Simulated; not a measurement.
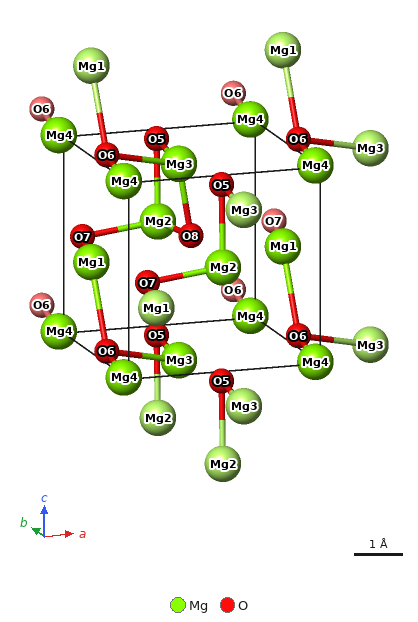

*The structure as given in the input (ball-and-stick view of the cell of the calculation, seen slightly off an axis; neighbours outside the cell are drawn fainter; atoms are numbered from 1 in the order of the input). An atom can appear more than once, as a periodic image.*

Single-point calculation, with input and output: MgO

The run: single-point calculation of MgO (8 atoms in the cell). Method and program: DFT PBE, scalar-relativistic, plane waves, PAW, no spin polarisation.

The structure derives from an entry of the Crystallography Open Database. It belongs to a series of runs on one base structure; here: all atoms moved at random (sigma 0.22 A a component). Figures and captions count atoms from 1; the log counts them from 0 in places.

**Input file**
```yaml
crystal:
  lattice:
    - [4.2703, 0.0, 0.0]
    - [0.0, -4.2703, 0.0]
    - [0.0, 0.0, -4.2703]
  atoms:
    - { symbol: Mg, position: [0.0049427172, 0.5908831305, 0.4574416229] }
    - { symbol: Mg, position: [0.4715746519, -0.0571214651, 0.5450741751] }
    - { symbol: Mg, position: [0.4446431002, 0.5404719998, -0.0654547587] }
    - { symbol: Mg, position: [-0.0211213538, 0.0147823722, 0.0071327585] }
    - { symbol: O, position: [0.4833637417, -0.0020465375, -0.0470573242] }
    - { symbol: O, position: [0.0237608558, 0.4087195068, 0.0445555867] }
    - { symbol: O, position: [0.0864374799, -0.0328767255, 0.4928084502] }
    - { symbol: O, position: [0.5063988072, 0.5371877188, 0.5654994894] }
basis:
  ecutwfc: 420
kpoints:
  mp_grid: { grid: [6, 6, 6] }
hamiltonian:
  xc: pbe
scf:
  occupations: { method: gaussian, width: 0.05 }
output:
  forces: true
  stress: true
  eigenvalues: true
  write_density: true
  write_potential: true
  elf: true
  volumetric_format: npy
```

Run on 2 threads of Intel Xeon @ 2.50GHz (Skylake/Cascade Lake), 189 GiB of memory available, shared host.

Launched with:
```bash
dft run input.yaml --threads 2 --pin off --max-ram 5120MiB --backend cpu --events-out ev --progress --plain --runs-dir out
```

**What the program printed**
```
Engine: dft, x86_64-unknown-linux-gnu
Pseudopotentials: kind: paw
Pseudopotential: Mg, paw, valence charge 10, recommended cutoff 420 eV (normal), Mg.paw
Pseudopotential: O, paw, valence charge 6, recommended cutoff 420 eV (normal), O.paw
Functional definition: PBE
  parameter kappa = 0.804
  parameter beta = 0.06672455060314922
  exchange = pbe_x(kappa = kappa, mu = beta*pi^2/3)
  correlation = pbe_c(beta = beta)
Crystal: 8 atoms, lattice volume = 77.871 Å³
Basis set: ecut = 420 eV, 1503 PW (Γ), exchange–correlation on 60×60×60 points (8 copies of the dense FFT grid, shifted against one another)
Bands: 40, of which v1, the nominal top of the filled ones, is band 32 counted from 1 (31 counted from 0)
Symmetry: 1 space group operations
Space group: P1 (ITA 1), of the structure as read, at distance tolerance 4.3e-5 Å
k-points: 112 of 216 (time reversal used)
Non-local potential: Mg, projectors of the file, l = 0: 3, l = 1: 2, l = 2: 1
Non-local potential: O, projectors of the file, l = 0: 2, l = 1: 2, l = 2: 1
PAW form: soft (Blöchl's): semilocal exchange-correlation on the pseudo side does not see the compensation charge
PAW one-centre angular grid: Mg, 110 points (default); XC on 64 Gauss nodes
PAW one-centre angular grid: O, 110 points (default); XC on 64 Gauss nodes
Initial density: superposition of atomic densities (neutral atoms: chi_scale 0, normalization atom), corrected by the library's trained network
Initial wavefunctions: pseudopotential atomic-orbital guess
Functional: x = pbe(κ = 0.804, μ = 0.2195149727645171), c = pbe(β = 0.06672455060314922)
SCF iter   1: F=—  HF=-9969.078636 eV  |F-HF|=—  |Δ(HF+E_count)|=         —  Δρ=2.61e-3  dr2=5.94e-3  ethr=1.77e-3  ⟨swp⟩=6.3  Hψ=19424  notcnv=0  defer=14
preconditioner: auto → Resta (q_TF=auto, 2.641 Å⁻¹)  ε∞=3.6  [insulator: Δε(μ)=3.685 eV  Ē_g=14.902 eV  σ=0.050 eV  W_gap=1.00  n_scr=26 (ndim 8)  ℏωp=23.8 eV  f_vac=0.003  D(μ)=0.00/eV (n_scr^D=0)  ε∞_Penn≈3.6]
SCF iter   2: F=—  HF=-9969.076093 eV  |F-HF|=—  |Δ(HF+E_count)|=   2.54e-3  Δρ=1.36e-3  dr2=1.81e-3  ethr=9.27e-6  ⟨swp⟩=2.6  Hψ=7605  notcnv=0  defer=98
SCF iter   3: F=—  HF=-9969.075573 eV  |F-HF|=—  |Δ(HF+E_count)|=   5.20e-4  Δρ=2.67e-4  dr2=7.02e-5  ethr=2.83e-6  ⟨swp⟩=2.0  Hψ=5584  notcnv=0  defer=98
SCF iter   4: F=—  HF=-9969.075830 eV  |F-HF|=—  |Δ(HF+E_count)|=   2.57e-4  Δρ=8.53e-5  dr2=1.02e-5  ethr=1.10e-7  ⟨swp⟩=2.0  Hψ=7823  notcnv=0  defer=98
SCF iter   5: F=—  HF=-9969.075828 eV  |F-HF|=—  |Δ(HF+E_count)|=   1.25e-6  Δρ=2.34e-5  dr2=6.26e-7  ethr=1.60e-8  ⟨swp⟩=2.0  Hψ=5584  notcnv=0  defer=98
SCF iter   6: F=-9969.075828 eV  HF=-9969.075828 eV  |F-HF|=2.22e-9  |Δ(HF+E_count)|=   2.05e-8  Δρ=5.85e-6  dr2=2.40e-8  ethr=1.56e-10  ⟨swp⟩=12.5  Hψ=31468  notcnv=0
SCF 1 converged in 6 iterations: F = -9969.075828 eV  dr2 = 2.40e-8
  greatest PAW one-centre occupation: 1.001 electrons in one spin orbital (limit 2), on the Mg atom at site 1 (counted from 0), in its partial waves of l = 1
```

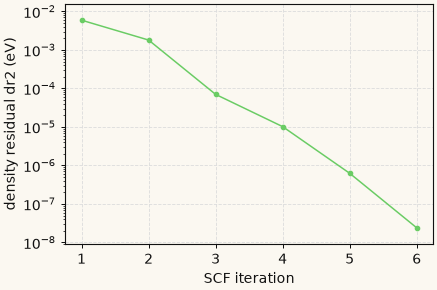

*Convergence of the self-consistent field: density residual dr2 against the SCF iteration.*

The residual falls at every step.

```
SCF converged after 6 iterations
Free energy (F): -9969.075828 eV
Harris-Foulkes:  -9969.075828 eV  (|F-HF|=2.22e-9)
Internal energy: -9969.075828 eV  (E = F + TS)
E sigma→0 (E₀):  -9969.075828 eV
Fermi energy:    9.453400 eV
--- Per-component energies (eV) ---
  E_band       = -1201.599055
  E_kinetic    = 1037.943078
  E_local      = -7094.074581  (includes V_loc(G=0)·N_el)
  E_nonlocal   = 575.343280
  E_hartree    = 2532.209918
  E_xc         = -424.516796
  E_vxc        = -544.160246  (∫ρ·V_xc dr)
  E_paw        = -1797.072225  (= ΣΔE_a)
  E_vpaw       = -241.082210  (= ΣTr[D̂ρ^β])
  E_aug_tail   = 0.010079  (compensation charges beyond the density's cutoff)
  E_ewald      = -4798.918582
  E_smearing   = -0.000000  (= −TS)
  E_closure    = 0.000000  (closes the sum)
  Σ components = -9969.075828   (vs F -9969.075828, Δ=0.00e0)
--- Forces (eV/Å), atoms counted from 1 ---
  atom   1  Mg    -1.75617026     8.45881572    -0.55218250
  atom   2  Mg     5.25247949    -5.19675180     3.57090430
  atom   3  Mg     0.14812752     2.66192436    -9.37603089
  atom   4  Mg    -0.14064272     2.84477571     0.66308380
  atom   5  O      1.43882155    -0.13224543    -4.44212778
  atom   6  O     -0.78842098    -6.64243134     0.64149856
  atom   7  O     -6.51602413    -5.65983157     0.21808900
  atom   8  O      2.36180389     3.66581207     9.27672639
  max |Σ_I F_I| component: 6.77e-5 eV/Å
--- Stress (GPa, compression-positive) ---
       25.437987      -1.631944      -0.124683
       -1.631952      56.621690       2.542633
       -0.124685       2.542631      48.477526
  P = ⅓ Tr σ = 43.5124 GPa (435.124 kbar)
--- Band table (eV; the first three rows and the last of 112) ---
  k-point 0: bands = ["-64.8788", "-64.8065", "-64.4019", "-64.1295", "-31.7012", "-31.6552", "-31.6176", "-31.6033", "-31.5784", "-31.5435", "-31.2999", "-31.1646", "-31.1257", "-30.9673", "-30.8851", "-30.8725", "-9.7680", "-8.3765", "-8.2086", "-8.0433", "3.5992", "3.8095", "3.8927", "5.8100", "5.9329", "5.9872", "6.1129", "6.3140", "6.5203", "6.9331", "7.3384", "7.6023", "11.3045", "15.4739", "15.7219", "16.3934", "16.9506", "17.4935", "17.7023", "19.9406"]
  k-point 1: bands = ["-64.8788", "-64.8065", "-64.4019", "-64.1295", "-31.7007", "-31.6559", "-31.6169", "-31.6029", "-31.5789", "-31.5440", "-31.3006", "-31.1647", "-31.1260", "-30.9674", "-30.8854", "-30.8724", "-9.6846", "-8.4348", "-8.2452", "-8.0136", "3.6520", "3.8462", "4.1145", "5.5774", "5.6491", "5.9478", "6.1878", "6.2461", "6.5378", "6.8615", "7.1045", "7.5367", "11.8241", "15.2046", "16.1049", "16.5244", "16.9903", "17.7472", "18.1997", "19.7961"]
  k-point 2: bands = ["-64.8787", "-64.8066", "-64.4018", "-64.1295", "-31.6996", "-31.6573", "-31.6155", "-31.6020", "-31.5800", "-31.5451", "-31.3020", "-31.1650", "-31.1265", "-30.9676", "-30.8861", "-30.8721", "-9.4668", "-8.6491", "-8.2506", "-7.9755", "3.8473", "4.1074", "4.4862", "5.1145", "5.2185", "5.7437", "5.9278", "6.2508", "6.4294", "6.7441", "6.9738", "7.3613", "12.9236", "14.7874", "16.7135", "16.8691", "17.1683", "18.0726", "19.0679", "19.6636"]
  k-point 111: bands = ["-64.8785", "-64.8066", "-64.4017", "-64.1297", "-31.7067", "-31.6690", "-31.6141", "-31.6003", "-31.5815", "-31.5432", "-31.3016", "-31.1660", "-31.1285", "-30.9677", "-30.8833", "-30.8689", "-8.8477", "-8.5345", "-8.3565", "-8.2345", "2.9019", "3.2105", "3.3322", "3.4954", "6.4361", "6.5100", "6.5572", "6.7493", "6.8614", "6.9901", "7.1521", "7.3153", "14.0427", "14.7596", "15.1149", "15.7178", "18.0101", "18.2656", "19.0941", "19.7340"]
```

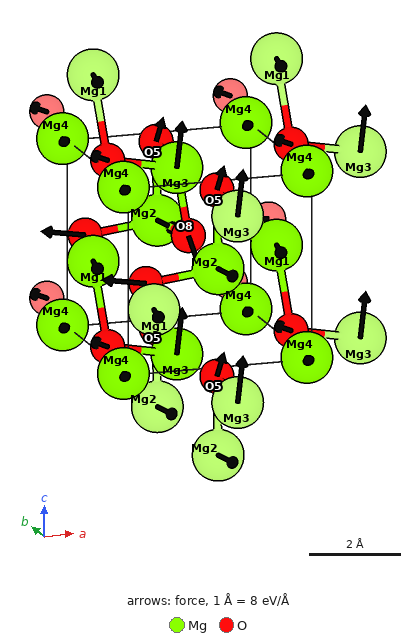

*Forces on the atoms as black arrows (ball-and-stick view of the cell of the calculation, seen slightly off an axis; neighbours outside the cell are drawn fainter; atoms are numbered from 1 in the order of the input).*

The largest act on O8 (10.25 eV/Å); Mg3 (9.75 eV/Å); Mg1 (8.66 eV/Å); O7 (8.63 eV/Å), among others. The geometry is not a stationary point of this energy.

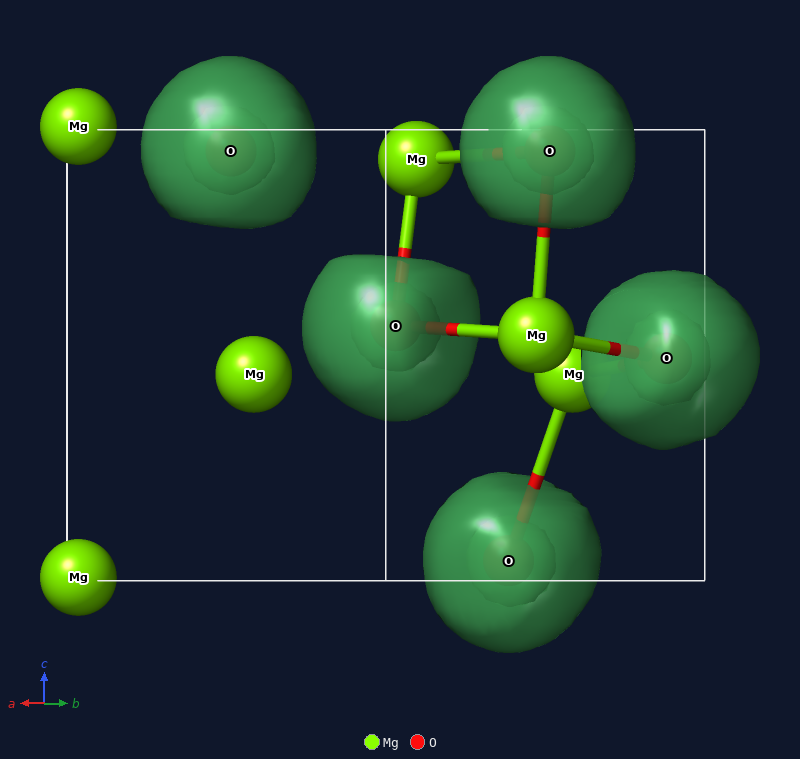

*Isosurface of the electron localisation function at 0.75 (green), seen along [110]. Core shells and regions of very low density are left out. Sticks mark near contacts. The outline is the cell set on symmetry axes.*

Profiles from the grid: Mg–O (1.60 Å): the ELF is about 0.40 at the midpoint. Mg–O (1.65 Å): the ELF is about 0.40 at the midpoint. Core electrons are frozen (PAW), so the fields are smoothed inside the atomic spheres.

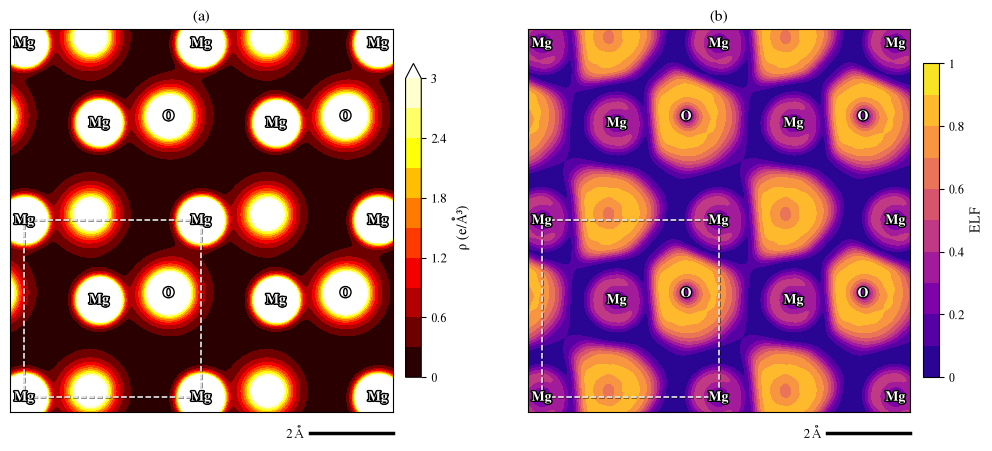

*(a) valence pseudo-density; (b) ELF on the (100) plane of the conventional cell.*

Atoms in the plane: Mg and O. Mg–O (1.70 Å): ρ is about 0.79 e/Å³ halfway; the ELF is about 0.40 at the midpoint. Away from the nuclei the density in this plane falls to 0.05 e/Å³ at its lowest.

**Key numbers**

```csv
quantity,value
outcome,converged
space group (tolerance 0.01 Å),P1 (1)
electrons treated,64
free energy,−9969.0758 eV
Fermi energy,9.453 eV
gap on the k-point mesh,3.70 eV
pressure,43.51 GPa
largest force (length of the vector),10.251 eV/Å
wall time,34 s (CPU time 66 s)
peak memory,0.51 GiB
```
